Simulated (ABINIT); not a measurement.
## Phonons q calculation of YC2 (part 1 of 2)

- system: YC2 (3 atoms in the cell)
- method: Kohn-Sham DFT of a periodic cell, LDA, JTH PAW LDA v2.0, no spin polarisation (ABINIT 10.8.3)

The structure derives from an entry of the Crystallography Open Database.

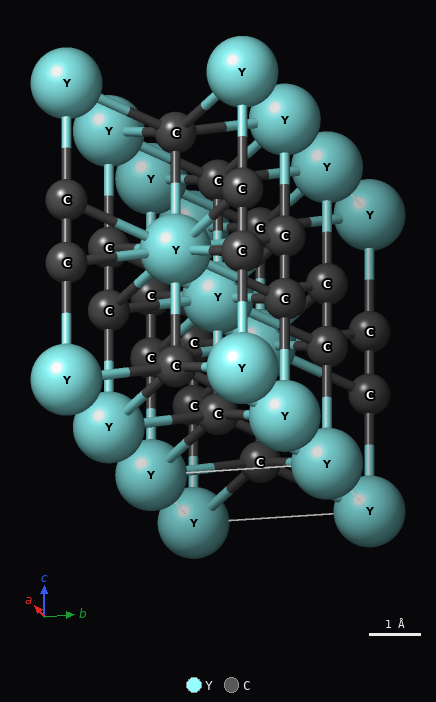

Figure 1. The input geometry (ball-and-stick view of the cell 2 times as large as that of the calculation, set on its symmetry axes, repeated 3 × 1 × 1, seen at an oblique angle). An atom can appear more than once, as a periodic image. Near neighbours in the periodic cell (some may lie outside the picture): Y has 10 C at 2.41 to 2.62 Å; C has 1 C at 1.29 Å and 5 Y at 2.41 to 2.62 Å.

## Input
```
# Datasets
ndtset 2

# Pseudopotentials
pp_dirpath "./"
pseudos "Y.LDA_PW-JTH.xml, C.LDA_PW-JTH.xml"

# Structure
acell 7.5063959876 7.5063959876 7.5063959876
rprim
    -0.4519559744     0.4519559744     0.7690719046
     0.4519559744    -0.4519559744     0.7690719046
     0.4519559744     0.4519559744    -0.7690719046
ntypat 2
znucl 39 6
natom 3
typat 1 2 2
chkprim 0
chksymtnons 0
tolsym 1.0e-6
xred
            0.0            0.0            0.0
   0.6057092300   0.6057092300            0.0
   0.3942907700   0.3942907700            0.0

# Plane-wave basis
ecut 19.0
pawecutdg 38.0
pawovlp 30
ecutsm 0.5

# k points
ngkpt 8 8 8
nshiftk 1
shiftk 0.0 0.0 0.0

# Exchange and correlation
ixc 7

# Bands and occupations
nband 18
occopt 3
tsmear 0.05 eV

# SCF cycle
nstep 80

# Output
prteig 0
prtebands 0
prtwf 0
prtden 0
prtpot 0

# Dataset 1: ground state
kptopt1 1
tolvrs1 1.0e-11
prtwf1 1
tolwfr1 1.0e-14
nbdbuf1 4
nline1 6

# Dataset 2: atomic displacements at q = 0.5 0.0 0.0
rfphon2 1
rfatpol2 1 3
rfdir2 1 1 1
getwfk2 1
kptopt2 3
nqpt2 1
qpt2 1/2 0.0 0.0
tolvrs2 1.0e-8
```

Run on 4 threads of Intel Xeon (Sapphire Rapids), 32 GiB of memory available, shared host.

Launch command:
```bash
mpirun --bind-to none -np 4 abinit run.abi > log 2>&1
```

## Output
```
.Version 10.8.3 of ABINIT
 DATASET    1 : space group I4/m m m (#139); Bravais tI (body-center tetrag.)
================================================================================
 Values of the parameters that define the memory need for DATASET  1.
     intxc =       0    ionmov =       0      iscf =      17    lmnmax =      18
     lnmax =       6     mgfft =      30  mpssoang =       3    mqgrid =    3001
     natom =       3  nloc_mem =       2    nspden =       1   nspinor =       1
    nsppol =       1      nsym =      16    n1xccc =       1    ntypat =       2
    occopt =       3   xclevel =       1
       mpw =        1065          nfft =       27000          nkpt =          59
Pmy_natom=         1
 PAW method is used; the additional fine FFT grid is defined by:
   mgfftf=        45    nfftf =     91125
================================================================================
================================================================================

 DATASET    2 : space group I4/m m m (#139); Bravais tI (body-center tetrag.)
================================================================================
 Values of the parameters that define the memory need for DATASET  2 (RF).
     intxc =       0      iscf =       7    lmnmax =      18     lnmax =       6
     mgfft =      32  mpssoang =       3    mqgrid =    3001     natom =       3
  nloc_mem =       2    nspden =       1   nspinor =       1    nsppol =       1
      nsym =      16    n1xccc =       1    ntypat =       2    occopt =       3
   xclevel =       1
      nfft =       32768          nkpt =         512
Pmy_natom=         1
================================================================================
================================================================================

--------------------------------------------------------------------------------
------------- Echo of variables that govern the present computation ------------
--------------------------------------------------------------------------------
 -outvars: echo values of preprocessed input variables --------
            acell      7.5063959876E+00  7.5063959876E+00  7.5063959876E+00 Bohr
              amu      8.89058500E+01  1.20110000E+01
          chkprim           0
      chksymtnons           0
             ecut      1.90000000E+01 Hartree
           ecutsm      5.00000000E-01 Hartree
           getwfk1          0
           getwfk2          1
             iscf1         17
             iscf2          7
                       outvar_i_n : Printing only first  50 k-points.
              ixc           7
           jdtset        1    2
                       outvar_i_n : Printing only first  50 k-points.
           kptopt1          1
           kptopt2          3
         kptrlatt        8    0    0      0    8    0      0    0    8
          kptrlen      5.42809682E+01
            natom           3
            nband1         18
            nband2         18
           nbdbuf1          4
           nbdbuf2          2
           ndtset           2
            ngfft1         30      30      30
            ngfft2         32      32      32
          ngfftdg          45      45      45
             nkpt1         59
             nkpt2        512
            nline1          6
            nline2          4
             nqpt1          0
             nqpt2          1
            nstep          80
             nsym          16
           ntypat           2
                       prtocc : prtvol=0, do not print more k-points.
                       prtocc : prtvol=0, do not print more k-points.
           occopt           3
        optdriver1          0
        optdriver2          1
        pawecutdg      3.80000000E+01 Hartree
          pawovlp      3.0000000000E+01
           prtden           0
        prtebands           0
           prteig           0
            prtwf1          1
            prtwf2          0
              qpt1     0.00000000E+00  0.00000000E+00  0.00000000E+00
              qpt2     5.00000000E-01  0.00000000E+00  0.00000000E+00
           rfphon1          0
           rfphon2          1
            rprim     -4.5195597440E-01  4.5195597440E-01  7.6907190460E-01
                       4.5195597440E-01 -4.5195597440E-01  7.6907190460E-01
                       4.5195597440E-01  4.5195597440E-01 -7.6907190460E-01
          spgroup         139
           tolsym      1.00000000E-06
           tolvrs1     1.00000000E-11
           tolvrs2     1.00000000E-08
           tolwfr1     1.00000000E-14
           tolwfr2     0.00000000E+00
           tsmear      1.83746611E-03 Hartree
            typat      1  2  2
           useylm           1
                       outvars : Printing only first  50 k-points.
           xangst      0.0000000000E+00  0.0000000000E+00  0.0000000000E+00
                       3.5354555960E-17 -8.8436732356E-17  3.7007839960E+00
                      -1.5202846509E-17 -1.9351377149E-17  2.4090519000E+00
            xcart      0.0000000000E+00  0.0000000000E+00  0.0000000000E+00
                       6.6810428067E-17 -1.6712120362E-16  6.9934682036E+00
                      -2.8729216235E-17 -3.6568802971E-17  4.5524483141E+00
             xred      0.0000000000E+00  0.0000000000E+00  0.0000000000E+00
                       6.0570923000E-01  6.0570923000E-01 -1.4783933135E-17
                       3.9429077000E-01  3.9429077000E-01 -9.6237073678E-18
            znucl       39.00000    6.00000

================================================================================

 chkinp: Checking input parameters for consistency, jdtset=   1.

 chkinp: Checking input parameters for consistency, jdtset=   2.

================================================================================
== DATASET  1 ==================================================================

--- !DatasetInfo
iteration_state: {dtset: 1, }
dimensions: {natom: 3, nkpt: 59, mband: 18, nsppol: 1, nspinor: 1, nspden: 1, mpw: 1065, }
cutoff_energies: {ecut:  19.0, pawecutdg:  38.0, }
electrons: {nelect:   1.90000000E+01, charge:   0.00000000E+00, occopt:   3.00000000E+00, tsmear:   1.83746611E-03, }
meta: {optdriver: 0, ionmov: 0, optcell: 0, iscf: 17, paral_kgb: 0, }
...

 Exchange-correlation functional for the present dataset will be:
  LDA: Perdew-Wang 92 LSD fit to Ceperley-Alder data - ixc=7
  J.P.Perdew and Y.Wang, PRB 45, 13244 (1992)

 Real(R)+Recip(G) space primitive vectors, cartesian coordinates (Bohr,Bohr^-1):
 R(1)= -3.3925605  3.3925605  5.7729583  G(1)=  0.0000000  0.1473813  0.0866107
 R(2)=  3.3925605 -3.3925605  5.7729583  G(2)=  0.1473813  0.0000000  0.0866107
 R(3)=  3.3925605  3.3925605 -5.7729583  G(3)=  0.1473813  0.1473813  0.0000000
 Unit cell volume ucvol=  2.6577469E+02 bohr^3
 Angles (23,13,12)=  1.26261507E+02  1.26261507E+02  7.94587606E+01 degrees

 Coarse grid specifications (used for wave-functions):

 getcut: wavevector=  0.0000  0.0000  0.0000  ngfft=  30  30  30
         ecut(hartree)=     19.000   => boxcut(ratio)=   2.03710

 Fine grid specifications (used for densities):

 getcut: wavevector=  0.0000  0.0000  0.0000  ngfft=  45  45  45
         ecut(hartree)=     38.000   => boxcut(ratio)=   2.11234

--- Pseudopotential description ------------------------------------------------
- pspini: atom type   1  psp file is ./Y.LDA_PW-JTH.xml
 Pseudopotential format is: paw10
 basis_size (lnmax)=  6 (lmn_size= 18), orbitals=   0   0   1   1   2   2
 Spheres core radius: rc_sph= 2.22006614
 Shapefunction is BESSEL type: shapef(r,l)=aa(1,l)*jl(q(1,l)*r)+aa(2,l)*jl(q(2,l)*r)
 Radius for shape functions =  1.86063522
 Compensation charge density is not taken into account in XC energy/potential

- pspini: atom type   2  psp file is ./C.LDA_PW-JTH.xml
 Pseudopotential format is: paw10
 basis_size (lnmax)=  4 (lmn_size=  8), orbitals=   0   0   1   1
 Spheres core radius: rc_sph= 1.50736703
 Shapefunction is SIN type: shapef(r)=[sin(pi*r/rshp)/(pi*r/rshp)]**2
 Radius for shape functions =  1.30052589
 Compensation charge density is not taken into account in XC energy/potential

   4.51756310E+02                                ecore*ucvol(ha*bohr**3)
--------------------------------------------------------------------------------

================================================================================

--- !BeginCycle
iteration_state: {dtset: 1, }
solver: {iscf: 17, nstep: 80, nline: 6, wfoptalg: 10, }
tolerances: {tolwfr: 1.00E-14, tolvrs: 1.00E-11, }
...

     iter   Etot(hartree)      deltaE(h)  residm     nres2
 ETOT  1  -50.264572841713    -5.026E+01 4.230E-01 2.539E+01
 ETOT  2  -50.412554954046    -1.480E-01 1.308E-04 2.090E+00
 ETOT  3  -50.410680996835     1.874E-03 3.253E-05 2.690E-01
 ETOT  4  -50.410369428697     3.116E-04 5.673E-06 4.368E-03
 ETOT  5  -50.410373154973    -3.726E-06 3.104E-07 1.532E-04
 ETOT  6  -50.410373240557    -8.558E-08 7.111E-09 3.041E-05
 ETOT  7  -50.410373279755    -3.920E-08 1.592E-09 1.138E-06
 ETOT  8  -50.410373279758    -2.956E-12 9.901E-11 6.684E-08
 ETOT  9  -50.410373279619     1.395E-10 9.793E-12 3.294E-09
 ETOT 10  -50.410373279624    -4.917E-12 1.954E-13 2.187E-10
 ETOT 11  -50.410373279623     4.974E-13 1.690E-14 4.987E-11
 ETOT 12  -50.410373279623    -4.263E-14 9.996E-15 1.191E-12

 At SCF step   12  max residual=  1.00E-14 < tolwfr=  1.00E-14 AND nres2   =  1.19E-12 < tolvrs=  1.00E-11 =>converged.

 Cartesian components of stress tensor (hartree/bohr^3)
  sigma(1 1)= -1.71411125E-08  sigma(3 2)=  0.00000000E+00
  sigma(2 2)= -1.71411125E-08  sigma(3 1)=  0.00000000E+00
  sigma(3 3)=  7.29386579E-08  sigma(2 1)=  0.00000000E+00

--- !ResultsGS
iteration_state: {dtset: 1, }
comment   : Summary of ground state results
lattice_vectors:
- [ -3.3925605,   3.3925605,   5.7729583, ]
- [  3.3925605,  -3.3925605,   5.7729583, ]
- [  3.3925605,   3.3925605,  -5.7729583, ]
lattice_lengths: [   7.50640,    7.50640,    7.50640, ]
lattice_angles: [126.262, 126.262,  79.459, ] # degrees, (23, 13, 12)
lattice_volume:   2.6577469E+02
convergence: {deltae: -4.263E-14, res2:  1.191E-12, residm:  9.996E-15, diffor: null, }
etotal    :  -5.04103733E+01
entropy   :   0.00000000E+00
fermie    :   3.25575092E-01
cartesian_stress_tensor: # hartree/bohr^3
- [ -1.71411125E-08,   0.00000000E+00,   0.00000000E+00, ]
- [  0.00000000E+00,  -1.71411125E-08,   0.00000000E+00, ]
- [  0.00000000E+00,   0.00000000E+00,   7.29386579E-08, ]
pressure_GPa:  -3.7910E-04
xred      :
- [  0.0000E+00,   0.0000E+00,   0.0000E+00,  Y]
- [  6.0571E-01,   6.0571E-01,  -1.4784E-17,  C]
- [  3.9429E-01,   3.9429E-01,  -9.6237E-18,  C]
cartesian_forces: # hartree/bohr
- [ -1.12937726E-21,  -0.00000000E+00,  -0.00000000E+00, ]
- [  2.88451315E-21,   6.25758621E-22,  -2.41601902E-05, ]
- [ -1.75513588E-21,  -6.25758621E-22,   2.41601902E-05, ]
force_length_stats: {min:   1.12937726E-21, max:   2.41601902E-05, mean:   1.61067934E-05, }
...

 Integrated electronic density in atomic spheres:
 ------------------------------------------------
 Atom  Sphere_radius  Integrated_density
    1        2.22007          8.09178817
    2        1.50737          2.57982805
    3        1.50737          2.57982805

================================================================================

 ----iterations are completed or convergence reached----

 Mean square residual over all n,k,spin=   61.590E-16; max=  99.961E-16
 reduced coordinates (array xred) for    3 atoms
       0.000000000000      0.000000000000      0.000000000000
       0.605709230000      0.605709230000     -0.000000000000
       0.394290770000      0.394290770000     -0.000000000000
 rms dE/dt=  1.1388E-04; max dE/dt=  1.3948E-04; dE/dt below (all hartree)
    1       0.000000000000      0.000000000000      0.000000000000
    2       0.000139475769      0.000139475769     -0.000139475769
    3      -0.000139475769     -0.000139475769      0.000139475769

 cartesian coordinates (angstrom) at end:
    1      0.00000000000000     0.00000000000000     0.00000000000000
    2      0.00000000000000    -0.00000000000000     3.70078399600863
    3     -0.00000000000000    -0.00000000000000     2.40905190001797

 cartesian forces (hartree/bohr) at end:
    1     -0.00000000000000    -0.00000000000000    -0.00000000000000
    2      0.00000000000000     0.00000000000000    -0.00002416019016
    3     -0.00000000000000    -0.00000000000000     0.00002416019016
 frms,max,avg= 1.1389223E-05 2.4160190E-05   0.000E+00  0.000E+00  0.000E+00 h/b

 cartesian forces (eV/Angstrom) at end:
    1     -0.00000000000000    -0.00000000000000    -0.00000000000000
    2      0.00000000000000     0.00000000000000    -0.00124236692946
    3     -0.00000000000000    -0.00000000000000     0.00124236692946
 frms,max,avg= 5.8565739E-04 1.2423669E-03   0.000E+00  0.000E+00  0.000E+00 e/A
 length scales=  7.506395987600  7.506395987600  7.506395987600 bohr
              =  3.972213689957  3.972213689957  3.972213689957 angstroms
 Fermi (or HOMO) energy (hartree) =   0.32558   Average Vxc (hartree)=  -0.42122
 Eigenvalues (hartree) for nkpt=  59  k points:
 kpt#   1, nband= 18, wtk=  0.00195, kpt=  0.0000  0.0000  0.0000 (reduced coord)
  -1.22317   -0.48874   -0.48874   -0.48237   -0.24495    0.11081    0.16236    0.20920
   0.20920    0.30626    0.30626    0.34059    0.43132    0.44457    0.61823    0.64248
   0.64248    0.70210
      occupation numbers for kpt#   1
   2.00000    2.00000    2.00000    2.00000    2.00000    2.00000    2.00000    2.00000
   2.00000    1.99995    1.99995    0.00057    0.00000    0.00000    0.00000    0.00000
   0.00000    0.00000
 prteigrs : prtvol=0 or 1, do not print more k-points.

--- !EnergyTerms
iteration_state     : {dtset: 1, }
comment             : Components of total free energy in Hartree
kinetic             :  1.73614592792375E+01
hartree             :  7.39684820571084E+00
xc                  : -1.21442066228270E+01
Ewald energy        : -4.29662663161172E+01
psp_core            :  1.69977177274432E+00
local_psp           : -3.32841588984894E+01
PAW spherical_terms :  1.15263784189366E+01
internal            : -5.04101741608044E+01
'-kT*entropy'       : -1.98902233952516E-04
total_energy        : -5.04103730630384E+01
total_energy_eV     : -1.37173613222233E+03
...
```

Cost: the ABINIT run behind this took 13 min of wall time on 4 MPI ranks of Intel Xeon Platinum 8488C (Sapphire Rapids). The machine was shared, so the time is rough.
